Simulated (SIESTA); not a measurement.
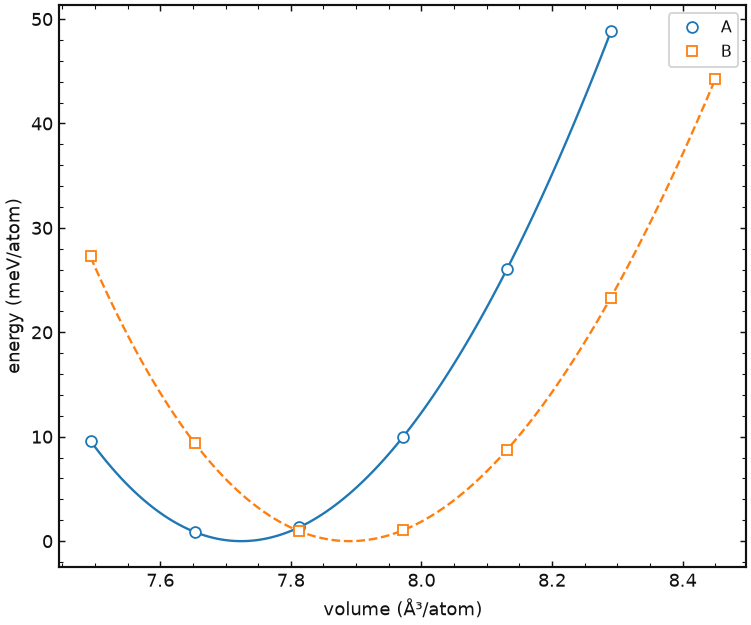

The figure compares two calculations of the energy against volume, each curve from its own zero. The first is for CrN, space group P-6m2 (No. 187).

The cell holds 2 atoms.

How it was computed, with SIESTA 5.4.2: DFT in numerical atomic orbitals with pseudopotentials, collinear spins; energies at scaled volumes of the given cell, shape and fractions fixed, counted from the fit's minimum, third-order Birch-Murnaghan fit. Level: PBEsol, collinear spin.

k mesh 8×8×8; occupations Fermi–Dirac; smearing width 0.05 eV; potentials PseudoDojo 0.4 standard, converted to PSML, two zetas on semicore shells; program settings basis DZP, mesh cutoff 800 Ry.

In the second, the level changes from PBEsol to LDA.

> Which of A and B is the second calculation, and what did the change do?

A. The equilibrium volume falls from 7.89 to 7.72 Å³/atom (−2.2 %) and the bulk modulus rises from 401 to 424 GPa (+5.7 %).

For both, limits of the calculation: mulliken charges of long orbitals; shape and atomic fractions are frozen while scaling, which makes layered, chain and framework solids too stiff.

V0 and the bulk modulus come from third-order Birch–Murnaghan fits.

Wall-clock times with 2 atoms in the input, where recorded: LDA single point (5 runs), 3.8 to 4.4 min each; PBEsol single point (7 runs), 4 to 5.4 min each; LDA equation of state, 24 min; PBEsol equation of state, 31 min. They ran on one thread of Arm Neoverse V1. Each time covers all that its run computed. The hosts were shared with other jobs, which can slow a run.
